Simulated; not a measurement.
# λ, α²F and ρ(T) of SnPt3 (Pm-3m), part 2 of 6

How good a conductor is SnPt3 (Pm-3m) when only phonons scatter, and how much computing does the answer need?

DFT PBEsol, scalar-relativistic, plane waves, PAW.

So far. Step 2 (Relaxation): The largest force is now zero by symmetry and the largest stress component 0.026 GPa, small enough for phonons. The relaxed cell has a = 4.006 Å (conventional setting).

**3. Lattice stability: q 2×2×2, k 4×4×4**

Couplings are defined for a stable lattice alone, so phonons come first.

input.yaml reads:

```yaml
crystal:
  lattice:
    - [4.0063054515, 0.0, 0.0]
    - [0.0, 4.0063054515, 0.0]
    - [0.0, 0.0, 4.0063054515]
  atoms:
    - { symbol: Sn, position: [0.0, 0.0, 0.0] }
    - { symbol: Pt, position: [0.0, 0.5, 0.5] }
    - { symbol: Pt, position: [0.5, 0.0, 0.5] }
    - { symbol: Pt, position: [0.5, 0.5, 0.0] }
kpoints:
  mp_grid: { grid: [4, 4, 4] }
hamiltonian:
  xc: pbesol
scf:
  occupations: { method: methfessel_paxton, width: 0.2 }
output:
  eigenvalues: true
phonons:
  method: dfpt
  qmesh: [2, 2, 2]
  temperatures: { t_max: 1000, t_step: 50 }
  qpath:
    path:
      - [[0.0, 0.0, 0.0], [0.0, 0.5, 0.0], [0.5, 0.5, 0.0], [0.0, 0.0, 0.0], [0.5, 0.5, 0.5], [0.0, 0.5, 0.0]]
      - [[0.5, 0.5, 0.5], [0.5, 0.5, 0.0]]
    npoints: 10
```

The run is started by

```
$ dft run input.yaml --threads 4 --pin off --max-ram 10240MiB --backend cpu --events-out ev --progress --plain --runs-dir out
```

Numbers of over 12 decimals in the logs are rounded to 6 here.

The log of the run:

```text
[...]
Crystal: 4 atoms, lattice volume = 64.303 Å³
Basis set: ecut = 420 eV, 1237 PW (Γ), exchange–correlation on 54×54×54 points (8 copies of the dense FFT grid, shifted against one another)
Bands: 41, of which v1, the nominal top of the filled ones, is band 34 counted from 1 (33 counted from 0)
Symmetry: 48 space group operations
k-points: 10 of 64
[...]
SCF iter   1: F=—  HF=-43102.852237 eV  |F-HF|=—  |Δ(HF+E_count)|=         —  Δρ=5.13e-3  dr2=9.32e-3  ethr=1.77e-3  ⟨swp⟩=6.4  Hψ=1524  notcnv=0
[...]
SCF iter   8: F=-43102.849824 eV  HF=-43102.849824 eV  |F-HF|=1.46e-11  |Δ(HF+E_count)|=  7.28e-12  S|Δr|=    0.00e0  Δρ=9.90e-8  dr2=5.58e-12  ethr=1.00e-12  ⟨swp⟩=9.4  Hψ=1999  notcnv=0
SCF 1 converged in 8 iterations: F = -43102.849824 eV  dr2 = 5.58e-12
[...]
SCF iter   1: F=—  HF=-43102.849815 eV  |F-HF|=—  |Δ(HF+E_count)|=         —  Δρ=6.64e-7  dr2=2.70e-10  ethr=1.26e-8  ⟨swp⟩=4.1  Hψ=2696  notcnv=0
eigensolver tolerance schedule: the retry pair's looser diagonalisation over-reported the residual by 31686.26 of it (diagonalisation noise at 0.15 of the residual, at the tolerance the schedule requests for it); recorded, not acted on — ethr = c·dr2/N_el stays at c = 1.0e-1
[...]
SCF iter   2: F=—  HF=-43102.849824 eV  |F-HF|=—  |Δ(HF+E_count)|=   8.68e-6  S|Δr|=    0.00e0  Δρ=3.51e-7  dr2=7.33e-11  ethr=1.00e-12  ⟨swp⟩=2.8  Hψ=869  notcnv=0
[...]
SCF iter   4: F=-43102.849824 eV  HF=-43102.849824 eV  |F-HF|=7.28e-12  |Δ(HF+E_count)|=  2.18e-11  S|Δr|=    0.00e0  Δρ=3.09e-8  dr2=4.75e-13  ethr=1.00e-12  ⟨swp⟩=3.9  Hψ=1016  notcnv=0
SCF 2 converged in 4 iterations: F = -43102.849824 eV  dr2 = 4.75e-13
[...]
phonons: the bands overlap, so this run is a metal and interpolates without the dipole-dipole term. If the crystal is really an insulator or semiconductor, its LO-TO splitting is missing
NSCF: frozen V_eff on 10 k-points
[...]
DFPT response loops at q = (0, 0, 0) (fractional): preconditioner auto → Kerker (q_TF=auto, 2.754 Å⁻¹) (partly filled bands, converged f_vac=0.000); β = 1.00, the filter's whole step (`scf.mixing.beta` (0.50) is not read by the response loops under this deck's `scf.mixing.preconditioner`; to damp them name `kerker` or `kerker_dos`, under which they read `scf.mixing.beta`, and type it under 1.00, their step now; both keys bind the ground state too); Broyden in place of MSR1
[...]
SCF converged after 8 iterations
Stability not checked: this state was not tested for a lower state beside it, because cold or Methfessel-Paxton smearing, or corrected tetrahedra, fill the levels in a way that the test cannot read (fill_not_monotonic; see scf.lower_state_search)
Free energy (F): -43102.849824 eV
[...]
Internal energy: -43102.844694 eV  (E = F + TS)
E sigma→0 (E₀):  -43102.848542 eV
Entropy (-TS):   -0.005130 eV (-1.282 meV/atom)
Fermi energy:    21.620916 eV
[...]
--- Band table (eV; the first three rows and the last of 10) ---
  k-point 0: bands = [... 30 lower, 20.2026, 20.2026, 21.0312, 21.5784, 21.5784, 21.5784, 24.3370, 27.6485, ... 3 higher]
  k-point 1: bands = [... 30 lower, 19.8309, 20.0750, 20.4649, 21.5801, 22.9247, 22.9247, 24.1853, 27.5078, ... 3 higher]
  k-point 2: bands = [... 30 lower, 18.9513, 19.0756, 20.3112, 21.5819, 23.2335, 25.3317, 25.3317, 26.7435, ... 3 higher]
  k-point 9: bands = [... 30 lower, 19.3461, 19.3461, 20.6359, 21.1221, 21.1221, 21.1221, 22.3370, 25.0488, ... 3 higher]
--- Phonons (Γ-DFPT): 3 representative perturbations + reference (Σ response iterations 9) ---
  ASR residual: 1.449e-4 → 0.000e0 eV/Å²; symmetrization residual: 2.823e-5 eV/Å²
  ASR residual per site (eV/Å²): 2.08e-5 1.45e-4 1.45e-4 1.45e-4
  Γ frequencies (cm⁻¹): 0.00 0.00 0.00 92.73 92.73 92.73 103.60 103.60 103.60 175.57 175.57 175.57
--- Phonons (arbitrary-q DFPT): 4 irreducible q on the 2×2×2 mesh ---
  q = [0.0000, 0.0000, 0.0000] (star 1, of the zone-centre solve; hermiticity 5.48e-6, symmetrization 3.54e-12): -0.00 -0.00 -0.00 92.73 92.73 92.73 103.60 103.60 103.60 175.57 175.57 175.57
  q = [0.0000, 0.0000, -0.5000] (star 3, 7 solved perturbations in 171 linear systems a pass and spin channel, the states on 27 of 64 k-point pairs; hermiticity 4.88e-6, symmetrization 9.21e-13): 66.69 66.69 73.78 73.78 88.93 117.86 120.98 138.51 138.51 148.06 148.06 164.88
[...]
sum rule: each row above includes the acoustic sum rule's correction from the zone centre's row sums; it moved no ω² by more than (0.45 cm⁻¹)²
  mesh force constants: q→R imaginary residual 1.18e-17; ASR residual 1.449e-4 → 0.000e0 eV/Å²; symmetrization residual 1.421e-14 eV/Å²
  interpolated dispersion: 62 rows × 12 modes
  density of states and harmonic sums: on the 16×16×16 q-mesh, interpolated from the force constants of a 2×2×2 supercell (no non-analytic term)
  largest difference from the sums on the solved wave vectors: F 8.24e-2 eV, S 1.15e-4 and C_V 3.23e-5 eV/K
  zero-point energy: 0.081547 eV/cell   skipped modes (ω ≤ 0): 3   left out of the sums: 6.10e-5 of the cell's modes: C_V's classical limit lies that fraction below 3 k_B per atom; for a crystal, a wire or a layer, F and S can be off by more, and a phonons.interpolated_qmesh denser along its periods is the remedy for the sampling
```

Run time: 40 s. Hardware: 4 threads of Arm Neoverse V2, shared host; peak memory 0.61 GiB.

Numbers from this step:

| Property | Result |
| --- | --- |
| zero point energy | 0.08155 eV/cell |
| share of imaginary modes in the plain interpolation between solved wavevectors | 0 |
| highest frequency, solved or plainly interpolated | 182 cm⁻¹ |
| Debye temperature (second moment) | 218 K |

Solved on the 2×2×2 mesh alone; all other wavevectors are interpolated. The phonon branches at the labelled points (cm⁻¹):

```tsv
point	branch 1	branch 2	branch 3	branch 4	branch 9	branch 10	branch 11	branch 12
Γ	0	0	0	93	104	176	176	176
X	67	67	74	74	138	148	148	165
M	36	81	81	89	150	158	158	159
Γ	0	0	0	93	104	176	176	176
R	20	20	20	81	180	180	180	182
X	67	67	74	74	138	148	148	165
jump to R	20	20	20	81	180	180	180	182
M	36	81	81	89	150	158	158	159
```

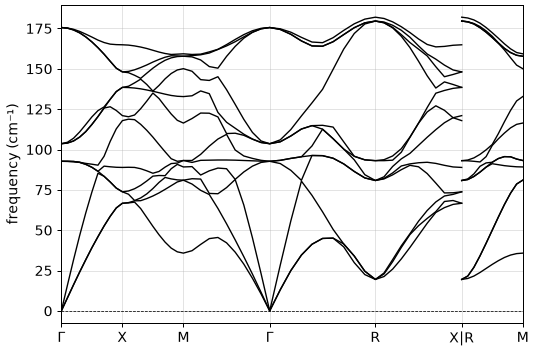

Phonon branches along the path.

Lowest modes at the softest wavevector of the mesh. The modes at q = (0.500, 0.500, 0.500) (shares of kinetic energy by element, %):

```tsv
mode	frequency (cm⁻¹)	Sn %	Pt %
1	19.5	0	100
2	19.5	0	100
3	19.5	0	100
4	80.8	65	35
5	80.8	65	35
6	80.8	65	35
```

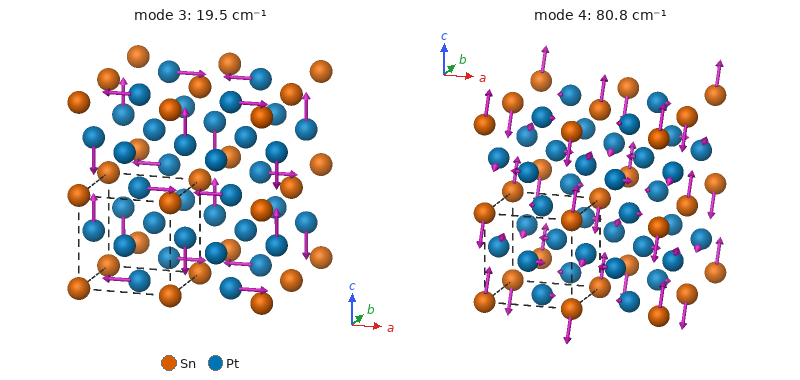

Displacement patterns of modes 3 and 4 at q = (0.500, 0.500, 0.500); arrows are exaggerated. 2×2×2 cells are drawn. Some periodic images of atoms are drawn too.

Among the solved wavevectors the lowest mode, translations apart, is 19.5 cm⁻¹, so these are real on this k mesh.

**4. Coupling and resistivity: q 2×2×2, k 4×4×4, scattering 8×8×8**

A first run on coarse meshes.

Changes to input.yaml since step 3:

```diff
@@ -27 +27,6 @@
     npoints: 10
+  electrical_resistivity:
+    mesh: [8, 8, 8]
+    temperatures: [20.0, 50.0, 77.0, 100.0, 150.0, 200.0, 300.0, 400.0, 600.0, 800.0]
+  superconductivity: { mesh: [8, 8, 8], eliashberg_equations: false }
+  electron_occupations: "off"
```

The log of the run:

```text
[...]
Crystal: 4 atoms, lattice volume = 64.303 Å³
Basis set: ecut = 420 eV, 1237 PW (Γ), exchange–correlation on 54×54×54 points (8 copies of the dense FFT grid, shifted against one another)
Bands: 41, of which v1, the nominal top of the filled ones, is band 34 counted from 1 (33 counted from 0)
Symmetry: 48 space group operations
k-points: 10 of 64
[...]
SCF iter   1: F=—  HF=-43102.852237 eV  |F-HF|=—  |Δ(HF+E_count)|=         —  Δρ=5.13e-3  dr2=9.32e-3  ethr=1.77e-3  ⟨swp⟩=6.4  Hψ=1524  notcnv=0
[...]
SCF iter   8: F=-43102.849824 eV  HF=-43102.849824 eV  |F-HF|=1.46e-11  |Δ(HF+E_count)|=  7.28e-12  S|Δr|=    0.00e0  Δρ=9.90e-8  dr2=5.58e-12  ethr=1.00e-12  ⟨swp⟩=9.4  Hψ=1999  notcnv=0
SCF 1 converged in 8 iterations: F = -43102.849824 eV  dr2 = 5.58e-12
[...]
SCF iter   4: F=-43102.849824 eV  HF=-43102.849824 eV  |F-HF|=7.28e-12  |Δ(HF+E_count)|=  2.18e-11  S|Δr|=    0.00e0  Δρ=3.09e-8  dr2=4.75e-13  ethr=1.00e-12  ⟨swp⟩=3.9  Hψ=1016  notcnv=0
SCF 2 converged in 4 iterations: F = -43102.849824 eV  dr2 = 4.75e-13
[...]
SCF iter   1: F=—  HF=-43102.852237 eV  |F-HF|=—  |Δ(HF+E_count)|=         —  Δρ=5.13e-3  dr2=9.32e-3  ethr=1.77e-3  ⟨swp⟩=6.4  Hψ=1524  notcnv=0
[...]
SCF iter   8: F=-43102.849824 eV  HF=-43102.849824 eV  |F-HF|=7.28e-12  |Δ(HF+E_count)|=  1.46e-11  S|Δr|=    0.00e0  Δρ=9.91e-8  dr2=5.59e-12  ethr=1.00e-12  ⟨swp⟩=3.0  Hψ=994  notcnv=0
SCF 3 converged in 8 iterations: F = -43102.849824 eV  dr2 = 5.59e-12
[...]
SCF converged after 8 iterations
[...]
Free energy (F): -43102.849824 eV
[...]
Internal energy: -43102.844694 eV  (E = F + TS)
E sigma→0 (E₀):  -43102.848542 eV
Entropy (-TS):   -0.005130 eV (-1.282 meV/atom)
Fermi energy:    21.620916 eV
[...]
--- Band table (eV; the first three rows and the last of 10) ---
  k-point 0: bands = [... 30 lower, 20.2026, 20.2026, 21.0312, 21.5784, 21.5784, 21.5784, 24.3370, 27.6485, ... 3 higher]
  k-point 1: bands = [... 30 lower, 19.8309, 20.0750, 20.4649, 21.5801, 22.9247, 22.9247, 24.1853, 27.5078, ... 3 higher]
  k-point 2: bands = [... 30 lower, 18.9513, 19.0756, 20.3112, 21.5819, 23.2335, 25.3317, 25.3317, 26.7435, ... 3 higher]
  k-point 9: bands = [... 30 lower, 19.3461, 19.3461, 20.6359, 21.1221, 21.1221, 21.1221, 22.3370, 25.0488, ... 3 higher]
[...]
ASR residual: 8.563e-5 → 0.000e0 eV/Å²; symmetrization residual: 4.384e-7 eV/Å²
  ASR residual per site (eV/Å²): 8.56e-5 4.67e-5 4.67e-5 4.67e-5
[...]
--- Phonons (arbitrary-q DFPT): 4 irreducible q on the 2×2×2 mesh ---
[...]
interpolated dispersion: 62 rows × 12 modes
[...]
--- Electrical resistivity: potentials and phonons of a 2×2×2 supercell ---
  scattering by harmonic phonons alone, with no dipole-dipole term; scattering by other electrons, impurities, surfaces and spin disorder is left out, and so is spin–orbit coupling
  the resistivity is that of a variational response, whose dependence on the energy is improved iteratively
  at the Fermi level of each mesh (of a tensor a third of its trace):
           mesh   spin    states/(eV spin)  plasma energy (eV)         λ      λ_tr    ħω_log (meV)
          8×8×8                     0.5383              2.4978    0.2081    0.2335           7.688
          4×4×4                    36.8280              2.3296    1.0916   20.8749          12.418
  resistivity on the deck's mesh, µΩ·cm:
     T (K)       trace/3  mesh converged            xx            yy            zz    lowest order   relaxation time
     20.00     5.7143e-1              no     5.7143e-1     5.7142e-1     5.7142e-1       9.4590e-1         5.6643e-1
     50.00      4.4232e0              no      4.4233e0      4.4232e0      4.4232e0        5.4070e0          4.4445e0
     77.00      8.6101e0              no      8.6102e0      8.6101e0      8.6101e0        9.9508e0          8.7239e0
    100.00      1.2100e1              no      1.2100e1      1.2100e1      1.2100e1        1.3780e1          1.2290e1
    150.00      1.9441e1              no      1.9441e1      1.9441e1      1.9441e1        2.1994e1          1.9769e1
    200.00      2.6622e1              no      2.6622e1      2.6622e1      2.6621e1        3.0230e1          2.7060e1
    300.00      4.0826e1              no      4.0826e1      4.0826e1      4.0826e1        4.7316e1          4.1436e1
    400.00      5.5246e1              no      5.5246e1      5.5246e1      5.5246e1        6.5698e1          5.5967e1
    600.00      8.3973e1              no      8.3973e1      8.3973e1      8.3972e1        1.0472e2          8.4662e1
    800.00      1.1149e2              no      1.1149e2      1.1149e2      1.1149e2        1.4287e2          1.1191e2
  mean free path at 20 K (of a tensor a third of its trace): 816 nm by what each carries, 578 by the Fermi surface alone
  Hall coefficient in a weak field at 20 K (a third of the trace): -6.558e-10 m³/C (how far it moves between the two finest meshes is not known); by each state's relaxation time: -4.301e-10 m³/C; by a constant relaxation time: -8.126e-10 m³/C
[...]
the resistivity times a path that all electrons share, by the Fermi surface of the deck's mesh alone (a third of the trace): 3.302e-15 Ω·m²
  not converged in the mesh (λ; λ_tr; the resistivity at 20 K by 19.51 %; the resistivity at 50 K by 106.50 %; the resistivity at 77 K by 76.25 %; the resistivity at 100 K by 32.72 %; the resistivity at 150 K by 5.43 %; the resistivity at 200 K by 19.50 %; the resistivity at 300 K by 31.50 %; the resistivity at 400 K by 35.59 %; the resistivity at 600 K by 38.76 %; the resistivity at 800 K by 38.32 %): between neighb [...]
  vibrations of 8 cells: unjudged by the run; compare a larger repeat
  the changes of the potential over all sites missed a rigid shift's by 0.00 % (the site terms' by 0.05 %)
  between the force constants' wavevectors the phonons are obtained by Fourier interpolation alone: phonons.electron_occupations is off
--- Superconductivity: potentials and phonons of a 2×2×2 supercell ---
  pairing by harmonic phonons, in the closed forms alone; spin fluctuations are left out, and so is spin–orbit coupling
           mesh         λ    ħω_log (meV)  μ* declared at (meV)
          8×8×8    0.2081           7.688                9.921
          4×4×4    1.0916          12.418               14.835
  λ by the species' shares of the modes' patterns: Sn 0.0242, Pt 0.1839
  transition temperature on the deck's mesh (K), isotropic and anisotropic, restricted to the Fermi surface (FSR) and over the full bandwidth (FBW), and the last with the density of states resolved in a narrower window:
        μ*   McMillan   Allen–Dynes      iso. FSR      iso. FBW    aniso. FSR    aniso. FBW  narrow window
      0.08      0.002         0.002             -             -             -             -              -
      0.10      0.000         0.000             -             -             -             -              -
      0.12      0.000         0.000             -             -             -             -              -
      0.13      0.000         0.000             -             -             -             -              -
      0.14      0.000         0.000             -             -             -             -              -
      0.16      0.000         0.000             -             -             -             -              -
      0.20          -             -             -             -             -             -              -
  not judged without the Eliashberg equations: between neighbouring meshes, the two finest first, λ moves by 424.52 %
  vibrations of 8 cells: unjudged by the run; compare a larger repeat
[...]
```

Wall time 63 s (4 threads); peak memory 0.85 GiB; 3.9 min of CPU time.

Numbers from this step:

- resistivity at 300 K: 40.83 μΩ cm
- coupling constant λ: 0.2081
- density of states at the Fermi level: 0.5383 states/eV a spin and cell
- log mean phonon energy ħω_log: 7.688 meV
- transport coupling constant λ_tr: 0.2335, 0.2335, 0.2335 (xx, yy, zz)
- Drude plasma energy: 2.498, 2.498, 2.498 eV (xx, yy, zz)
- resistivity times mean free path: 33.02, 33.02, 33.02 × 10⁻¹⁶ Ω m² (xx, yy, zz)
- second-moment phonon energy ħω₂: 9.921 meV

The Eliashberg function α²F has structure finer than the step of the table below, so its rows give means over 1 meV, whole bins alone (the curve runs from 0.088 to 22.5 meV). Peaks (meV: height): α²F 5.0: 0.095, 8.9: 0.0539, 12.1: 0.171, 20.4: 0.0763; α²F tr 5.0: 0.122, 8.9: 0.066, 11.7: 0.187, 20.5: 0.0802.

Table of Eliashberg function α²F by phonon energy; means over each step:

```tsv
phonon energy (meV)	α²F	α²F tr
1	5.3e-5	2.7e-5
2	7.9e-4	4.9e-4
3	0.0148	0.0196
4	0.0452	0.0576
5	0.0866	0.109
6	0.0619	0.0629
7	0.0298	0.0258
8	0.0347	0.0335
9	0.0457	0.0556
10	0.0205	0.0229
11	0.0991	0.116
12	0.150	0.164
13	0.118	0.0994
14	0.0631	0.0640
15	0.0405	0.0468
16	0.0221	0.0299
17	0.00870	0.0115
18	0.00605	0.00700
19	0.0113	0.0112
20	0.0357	0.0397
21	0.0363	0.0407
```

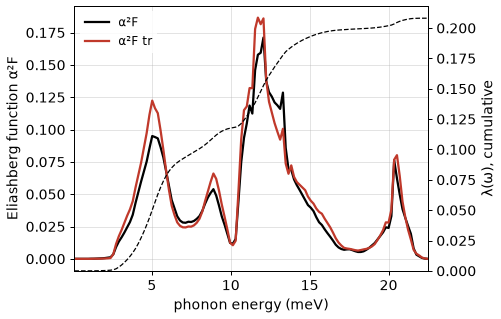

Eliashberg function α²F, plotted against phonon energy. The dashed line is the running λ.

By its own test the run is not converged in the mesh. λ = 0.208 and 40.8 μΩ cm at 300 K. The run's own test puts 32 % between its two finest meshes on the component of the resistivity at 300 K that moves most, so it is not converged. By the run's own test λ moves by 425 % between its two finest scattering meshes.

(Continued in part 3 of 6.)

[Logs are printed without paths, hosts, clocks, repeated set-up lines and the standing remarks that a program may print on its own settings, such as how far it seeks lower states.]

[Hosts, paths, dates, database ids (printed as entryN), source tags and the programs' standing remarks are cut or masked in the printed files.]
